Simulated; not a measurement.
# Na₃Hg seen along its three axes

Na₃Hg, hexagonal, space group P6₃/mmc (No. 194), with a = 6.873 Å and c = 5.430 Å. The picture shows the structure after relaxing cell and atoms with PBEsol.

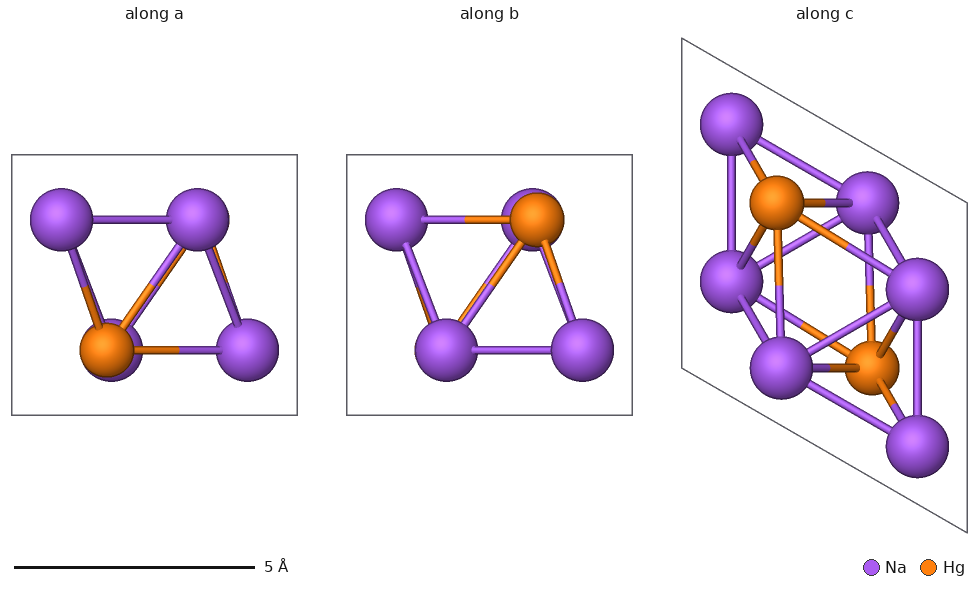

Down c the outline of the cell is a rhombus with angles of 60° and 120°, 6.87 Å on a side. The other two views show the cell's height c = 5.43 Å.

Atoms that lie behind one another merge in such a view: the 8 balls drawn show at 5 places down a, 5 places down b and 8 places down c.

Whether Na₃Hg takes this structure at room conditions isn't tested here.

Run time: 59 s on 1 thread of Arm Neoverse V2, shared host (cell relaxation, PBEsol, Na3Hg, 8 atoms, k-mesh 7×7×7, cutoff 420 eV).
